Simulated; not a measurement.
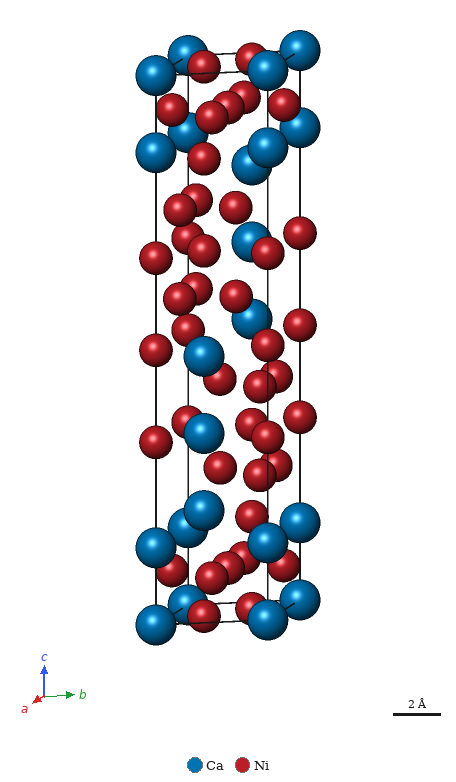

*The structure as given in the input (spheres-only view of the cell 3 times as large as that of the calculation, set on its symmetry axes, seen slightly off an axis).*

## CaNi3: geometry relaxation (part 1 of 3)

CaNi3 (R-3m, 12 atoms in the cell), computed with DFT PBE, scalar-relativistic, plane waves, PAW, spin-polarised.

The structure derives from a Materials Project entry. Figures and captions count atoms from 1; the log counts them from 0 in places.

Log
```
basis.fft_grid_basis auto: the FFT boxes are laid along the combinations [[1, 0, -1], [0, 1, -1], [0, 0, 1]] of the cell's own vectors, 4.939, 4.939 and 8.479 Å long. The dense box has 36×36×60 points. Along the cell's own vectors, as sized, it would have 60×60×60, 2.78 times as many. Of the 12 symmetry operations that the crystal satisfies within crystal.symmetry.tolerance (time reversal apart; of a slab, those that keep its plane) the dense box along the cell's own vectors carries 12, and the one as laid loses 8 of those. basis.fft_grid_basis: typed keeps the cell's own vectors: state it where this run's energies or levels are differenced outside the engine with another run's, or held beside a run that keeps those vectors.
Engine: dft, x86_64-unknown-linux-gnu
Pseudopotentials: kind: paw
Pseudopotential: Ca, paw, valence charge 10, recommended cutoff 420 eV (normal), Ca.paw
Pseudopotential: Ni, paw, valence charge 18, recommended cutoff 420 eV (normal), Ni.paw
Functional definition: PBE
  parameter kappa = 0.804
  parameter beta = 0.06672455060314922
  exchange = pbe_x(kappa = kappa, mu = beta*pi^2/3)
  correlation = pbe_c(beta = beta)
Crystal: 12 atoms, lattice volume = 168.688 Å³
Basis set: ecut = 420 eV, 3321 PW (Γ), FFT grids on a1−a3, a2−a3, a3, exchange–correlation on 72×72×120 points (8 copies of the dense FFT grid, shifted against one another)
Bands: 118, of which v1, the nominal top of the filled ones, is band 96 counted from 1 (95 counted from 0)
Symmetry: 12 space group operations
Space group: R-3m (ITA 166), of the structure as read, at distance tolerance 5.5e-5 Å
Magnetic group: BNS 166.97 (UNI 1327), of the structure as read, at distance tolerance 5.5e-5 Å
k-points: 65 of 512
Non-local potential: Ca, projectors of the file, l = 0: 3, l = 1: 2, l = 2: 2
Non-local potential: Ni, projectors of the file, l = 0: 3, l = 1: 2, l = 2: 3, l = 3: 1
PAW form: soft (Blöchl's): semilocal exchange-correlation on the pseudo side does not see the compensation charge
PAW one-centre angular grid: Ca, 110 points (default); XC on 64 Gauss nodes
PAW one-centre angular grid: Ni, 590 points (default); XC on 64 Gauss nodes
Initial density: superposition of atomic densities (chi_scale 0.1, normalization cell, long waves kept (reshape's long-wave potential 0.14 eV rms))
Starting moments: Σ|m| = 3.29 μB on 9 of 12 sites
Initial wavefunctions: pseudopotential atomic-orbital guess
Functional: x = pbe(κ = 0.804, μ = 0.2195149727645171), c = pbe(β = 0.06672455060314922)
SCF iter   1: F=—  HF=-58016.803168 eV  |F-HF|=—  |Δ(HF+E_count)|=         —  Δρ=1.05e-1 (↑9.59e-2 ↓1.05e-1)  dr2=7.71e1  dr2_m=5.60e-2  M=2.938 μB ∫|m|=3.512 μB  β_m=0.30  ethr=3.10e-3  ⟨swp⟩=6.4  Hψ=62840  notcnv=0  defer=324
Mixer restart at iter 1: flushing history
preconditioner: auto → Kerker (q_TF=auto, 2.788 Å⁻¹)  [metal: Δε(μ)=0.001 eV  Ē_g=7.942 eV  σ=0.050 eV  W_gap=0.01  n_scr=60 (ndim 8)  ℏωp=30.5 eV  f_vac=0.000  D(μ)=21.02/eV (n_scr^D=324)]
spin=Collinear: Kerker preconditioning applied to the charge; magnetization (m = ρ↑ − ρ↓) channel mixes plain (no charge-response kernel on spin).
SCF iter   2: F=—  HF=-58000.202450 eV  |F-HF|=—  |Δ(HF+E_count)|=    1.66e1  Δρ=2.78e-2 (↑2.78e-2 ↓2.30e-2)  dr2=6.85e0  dr2_m=1.23e-1  M=3.032 μB ∫|m|=3.717 μB  β_m=0.29  ethr=3.10e-3  ⟨swp⟩=3.0  Hψ=31238  notcnv=0  defer=1777
SCF iter   3: F=—  HF=-58002.820373 eV  |F-HF|=—  |Δ(HF+E_count)|=    2.62e0  Δρ=1.80e-2 (↑1.80e-2 ↓1.60e-2)  dr2=4.07e0  dr2_m=7.47e-2  M=3.016 μB ∫|m|=3.758 μB  β_m=0.54  ethr=3.10e-3  ⟨swp⟩=3.3  Hψ=24595  notcnv=0  defer=1870
SCF iter   4: F=—  HF=-58008.442931 eV  |F-HF|=—  |Δ(HF+E_count)|=    5.62e0  Δρ=2.48e-2 (↑2.44e-2 ↓2.48e-2)  dr2=2.95e0  dr2_m=5.29e-3  M=2.806 μB ∫|m|=3.717 μB  β_m=0.77  ethr=2.12e-3  ⟨swp⟩=2.9  Hψ=21750  notcnv=0  defer=1871
SCF iter   5: F=—  HF=-58010.124013 eV  |F-HF|=—  |Δ(HF+E_count)|=    1.68e0  Δρ=1.70e-2 (↑1.59e-2 ↓1.70e-2)  dr2=1.49e0  dr2_m=4.03e-3  M=2.601 μB ∫|m|=3.516 μB  β_m=0.59  ethr=1.54e-3  ⟨swp⟩=2.6  Hψ=24599  notcnv=0  defer=1936
SCF iter   6: F=—  HF=-58010.006823 eV  |F-HF|=—  |Δ(HF+E_count)|=   1.17e-1  Δρ=6.60e-3 (↑5.63e-3 ↓6.60e-3)  dr2=2.47e-1  dr2_m=4.36e-3  M=2.553 μB ∫|m|=3.471 μB  β_m=0.57  ethr=7.74e-4  ⟨swp⟩=2.5  Hψ=27908  notcnv=0  defer=1938
SCF iter   7: F=—  HF=-58009.967802 eV  |F-HF|=—  |Δ(HF+E_count)|=         —  Δρ=3.77e-3 (↑1.85e-3 ↓3.77e-3)  dr2=8.78e-2  dr2_m=5.71e-3  M=2.499 μB ∫|m|=3.383 μB  β_m=0.57  ethr=1.28e-4  ⟨swp⟩=2.1  Hψ=26374  notcnv=0  defer=1941
Mixer restart at iter 7: flushing history
SCF iter   8: F=—  HF=-58009.983095 eV  |F-HF|=—  |Δ(HF+E_count)|=   1.53e-2  Δρ=2.50e-3 (↑2.50e-3 ↓1.65e-3)  dr2=3.60e-2  dr2_m=1.91e-3  M=2.487 μB ∫|m|=3.369 μB  β_m=0.71  ethr=4.58e-5  ⟨swp⟩=2.0  Hψ=22016  notcnv=0  defer=1943
SCF iter   9: F=—  HF=-58009.983151 eV  |F-HF|=—  |Δ(HF+E_count)|=   5.60e-5  Δρ=3.84e-3 (↑2.52e-3 ↓3.84e-3)  dr2=7.18e-2  dr2_m=9.48e-4  M=2.464 μB ∫|m|=3.332 μB  β_m=0.39  ethr=1.87e-5  ⟨swp⟩=2.0  Hψ=25131  notcnv=0  defer=1943
SCF iter  10: F=—  HF=-58009.970988 eV  |F-HF|=—  |Δ(HF+E_count)|=   1.22e-2  Δρ=6.70e-4 (↑6.70e-4 ↓5.62e-4)  dr2=5.28e-3  dr2_m=2.19e-5  M=2.460 μB ∫|m|=3.328 μB  β_m=0.66  ethr=1.87e-5  ⟨swp⟩=2.0  Hψ=22190  notcnv=0  defer=1943
SCF iter  11: F=—  HF=-58009.969913 eV  |F-HF|=—  |Δ(HF+E_count)|=   1.07e-3  Δρ=1.22e-3 (↑8.89e-4 ↓1.22e-3)  dr2=4.73e-3  dr2_m=8.57e-5  M=2.464 μB ∫|m|=3.329 μB  β_m=0.58  ethr=2.75e-6  ⟨swp⟩=2.0  Hψ=21682  notcnv=0  defer=1943
SCF iter  12: F=—  HF=-58009.970644 eV  |F-HF|=—  |Δ(HF+E_count)|=   7.31e-4  Δρ=7.41e-4 (↑3.37e-4 ↓7.41e-4)  dr2=1.66e-3  dr2_m=7.49e-5  M=2.470 μB ∫|m|=3.337 μB  β_m=0.79  ethr=2.46e-6  ⟨swp⟩=2.0  Hψ=24598  notcnv=0  defer=1943
SCF iter  13: F=—  HF=-58009.970791 eV  |F-HF|=—  |Δ(HF+E_count)|=   1.47e-4  Δρ=2.68e-4 (↑1.88e-4 ↓2.68e-4)  dr2=2.90e-4  dr2_m=7.78e-6  M=2.476 μB ∫|m|=3.348 μB  β_m=0.83  ethr=8.67e-7  ⟨swp⟩=2.0  Hψ=21462  notcnv=0  defer=1940
SCF iter  14: F=—  HF=-58009.970864 eV  |F-HF|=—  |Δ(HF+E_count)|=   7.24e-5  Δρ=2.58e-4 (↑2.21e-4 ↓2.58e-4)  dr2=2.62e-4  dr2_m=1.99e-6  M=2.476 μB ∫|m|=3.347 μB  β_m=0.59  ethr=1.51e-7  ⟨swp⟩=2.0  Hψ=25957  notcnv=0  defer=1938
SCF iter  15: F=—  HF=-58009.970828 eV  |F-HF|=—  |Δ(HF+E_count)|=   3.61e-5  Δρ=4.59e-5 (↑4.59e-5 ↓3.38e-5)  dr2=1.13e-5  dr2_m=9.31e-7  M=2.475 μB ∫|m|=3.346 μB  β_m=0.80  ethr=1.36e-7  ⟨swp⟩=2.0  Hψ=20909  notcnv=0  defer=1938
SCF iter  16: F=—  HF=-58009.970828 eV  |F-HF|=—  |Δ(HF+E_count)|=   8.59e-7  Δρ=2.31e-5 (↑1.33e-5 ↓2.31e-5)  dr2=2.39e-6  dr2_m=4.82e-8  M=2.476 μB ∫|m|=3.347 μB  β_m=0.90  ethr=5.86e-9  ⟨swp⟩=1.7  Hψ=18419  notcnv=0  defer=1938
SCF iter  17: F=—  HF=-58009.970828 eV  |F-HF|=—  |Δ(HF+E_count)|=   8.38e-8  Δρ=5.36e-6 (↑5.36e-6 ↓5.05e-6)  dr2=2.08e-7  dr2_m=1.04e-9  M=2.476 μB ∫|m|=3.348 μB  β_m=0.95  ethr=1.25e-9  ⟨swp⟩=1.8  Hψ=18715  notcnv=0  defer=1938
SCF iter  18: F=—  HF=-58009.970828 eV  |F-HF|=—  |Δ(HF+E_count)|=   1.56e-8  Δρ=5.01e-6 (↑3.24e-6 ↓5.01e-6)  dr2=7.73e-8  dr2_m=1.31e-9  M=2.476 μB ∫|m|=3.348 μB  β_m=0.95  ethr=1.08e-10  ⟨swp⟩=2.0  Hψ=21065  notcnv=0  defer=1938
SCF iter  19: F=—  HF=-58009.970828 eV  |F-HF|=—  |Δ(HF+E_count)|=   1.18e-9  Δρ=6.58e-6 (↑4.00e-6 ↓6.58e-6)  dr2=1.94e-7  dr2_m=3.11e-9  M=2.476 μB ∫|m|=3.348 μB  β_m=0.80  ethr=4.03e-11  ⟨swp⟩=2.0  Hψ=21314  notcnv=0  defer=1938
SCF iter  20: F=-58009.970828 eV  HF=-58009.970828 eV  |F-HF|=4.07e-8  |Δ(HF+E_count)|=   7.45e-9  Δρ=3.33e-6 (↑2.42e-6 ↓3.33e-6)  dr2=4.35e-8  dr2_m=3.86e-10  M=2.476 μB ∫|m|=3.348 μB  ethr=4.03e-11  ⟨swp⟩=8.7  Hψ=73871  notcnv=0
SCF 1 converged in 20 iterations: F = -58009.970828 eV  dr2 = 4.35e-8
  greatest PAW one-centre occupation: 1.001 electrons in one spin orbital (limit 2), on the Ni atom at site 10 (counted from 0), in its partial waves of l = 1
relax step   1: F+E_penalty+E_count = -58009.97082833 eV  Δ(F+E_penalty+E_count) = +0.000e0 eV  max|allowed force component| = 4.508e-2 eV/Å  Δτ_max = 0.0000 Å  P = +4.814 GPa  Ω = 168.688 Å³  fix = [volume]  reactions: volume +4.814 GPa  (20 SCF iters, dr2 threshold 1.00e-7 eV, accepted)
Initial density: handed on by an earlier stage of this run
Starting moments: Σ|m| = 3.29 μB on 9 of 12 sites; this step starts from the density that it was given
Initial wavefunctions: those handed on with the density
iter 1 solved again at ethr=3.49e-7 eV; its pass at ethr=3.10e-3 eV (dr2=6.70e-4 eV) is discarded
SCF iter   1: F=—  HF=-58009.971672 eV  |F-HF|=—  |Δ(HF+E_count)|=         —  Δρ=2.87e-4 (↑1.86e-4 ↓2.87e-4)  dr2=6.67e-4  dr2_m=2.74e-5  M=2.468 μB ∫|m|=3.340 μB  β_m=0.65  ethr=3.49e-7  ⟨swp⟩=2.8  Hψ=60316  notcnv=0
preconditioner: auto → Kerker (q_TF=auto, 2.111 Å⁻¹)  [metal: Δε(μ)=0.006 eV  Ē_g=8.456 eV  σ=0.050 eV  W_gap=0.07  n_scr=28 (ndim 8)  ℏωp=30.5 eV  f_vac=0.000  D(μ)=9.01/eV (n_scr^D=90)]
spin=Collinear: Kerker preconditioning applied to the charge; magnetization (m = ρ↑ − ρ↓) channel mixes plain (no charge-response kernel on spin).
SCF iter   2: F=—  HF=-58009.971574 eV  |F-HF|=—  |Δ(HF+E_count)|=   9.76e-5  Δρ=1.72e-4 (↑1.72e-4 ↓1.45e-4)  dr2=2.31e-4  dr2_m=3.53e-6  M=2.468 μB ∫|m|=3.340 μB  β_m=0.49  ethr=3.48e-7  ⟨swp⟩=2.0  Hψ=21006  notcnv=0
SCF iter   3: F=—  HF=-58009.971565 eV  |F-HF|=—  |Δ(HF+E_count)|=   9.76e-6  Δρ=1.17e-4 (↑9.61e-5 ↓1.17e-4)  dr2=6.77e-5  dr2_m=1.74e-6  M=2.468 μB ∫|m|=3.339 μB  β_m=0.43  ethr=1.20e-7  ⟨swp⟩=2.0  Hψ=26875  notcnv=0
SCF iter   4: F=—  HF=-58009.971546 eV  |F-HF|=—  |Δ(HF+E_count)|=   1.88e-5  Δρ=2.24e-5 (↑2.24e-5 ↓2.11e-5)  dr2=4.32e-6  dr2_m=6.58e-8  M=2.468 μB ∫|m|=3.338 μB  β_m=0.63  ethr=3.52e-8  ⟨swp⟩=2.0  Hψ=21225  notcnv=0
SCF iter   5: F=—  HF=-58009.971545 eV  |F-HF|=—  |Δ(HF+E_count)|=   7.13e-7  Δρ=1.28e-5 (↑1.23e-5 ↓1.28e-5)  dr2=7.13e-7  dr2_m=8.69e-9  M=2.468 μB ∫|m|=3.338 μB  β_m=0.55  ethr=2.25e-9  ⟨swp⟩=2.0  Hψ=24873  notcnv=0
SCF iter   6: F=—  HF=-58009.971545 eV  |F-HF|=—  |Δ(HF+E_count)|=   1.80e-7  Δρ=6.26e-6 (↑6.26e-6 ↓5.03e-6)  dr2=1.08e-7  dr2_m=4.81e-9  M=2.468 μB ∫|m|=3.338 μB  β_m=0.54  ethr=3.71e-10  ⟨swp⟩=2.5  Hψ=24707  notcnv=0
SCF iter   7: F=—  HF=-58009.971545 eV  |F-HF|=—  |Δ(HF+E_count)|=   1.85e-8  Δρ=3.34e-6 (↑3.05e-6 ↓3.34e-6)  dr2=4.16e-8  dr2_m=4.84e-10  M=2.468 μB ∫|m|=3.338 μB  β_m=0.76  ethr=5.61e-11  ⟨swp⟩=2.0  Hψ=21279  notcnv=0
SCF iter   8: F=—  HF=-58009.971545 eV  |F-HF|=—  |Δ(HF+E_count)|=   3.33e-8  Δρ=3.22e-6 (↑2.09e-6 ↓3.22e-6)  dr2=3.80e-8  dr2_m=1.17e-9  M=2.468 μB ∫|m|=3.338 μB  β_m=0.77  ethr=2.17e-11  ⟨swp⟩=2.0  Hψ=21333  notcnv=0
SCF iter   9: F=—  HF=-58009.971545 eV  |F-HF|=—  |Δ(HF+E_count)|=   9.09e-9  Δρ=2.29e-6 (↑1.41e-6 ↓2.29e-6)  dr2=1.54e-8  dr2_m=1.10e-9  M=2.468 μB ∫|m|=3.338 μB  β_m=0.72  ethr=1.98e-11  ⟨swp⟩=2.0  Hψ=26889  notcnv=0
SCF iter  10: F=-58009.971545 eV  HF=-58009.971545 eV  |F-HF|=1.52e-8  |Δ(HF+E_count)|=   2.33e-9  Δρ=1.88e-6 (↑8.95e-7 ↓1.88e-6)  dr2=1.60e-8  dr2_m=4.45e-10  M=2.468 μB ∫|m|=3.338 μB  ethr=8.02e-12  ⟨swp⟩=2.0  Hψ=42177  notcnv=0
SCF 2 converged in 10 iterations: F = -58009.971545 eV  dr2 = 1.60e-8
relax step   2: F+E_penalty+E_count = -58009.97154484 eV  Δ(F+E_penalty+E_count) = -7.165e-4 eV  max|allowed force component| = 2.329e-2 eV/Å  Δτ_max = 0.0033 Å  P = +4.771 GPa  Ω = 168.688 Å³  energy of the carried Pulay correction = +7.301e-17 eV  fix = [volume]  reactions: volume +4.771 GPa  (10 SCF iters, dr2 threshold 1.27e-7 eV, accepted)
iter 1 solved again at ethr=1.11e-7 eV; its pass at ethr=3.10e-3 eV (dr2=2.13e-4 eV) is discarded
```

Run time: the PBE fixed-volume relaxation behind this (12 atoms in its input) took 63 s (wall time) on 8 threads of Intel Xeon 6975P-C (Granite Rapids), with a peak memory of 2.5 GiB. Command: `dft run input.yaml --threads 8 --pin off --max-ram 22528MiB --backend cpu --events-out ev --progress --plain --runs-dir out`. The host was shared, so the time is rough. The program was a development build.
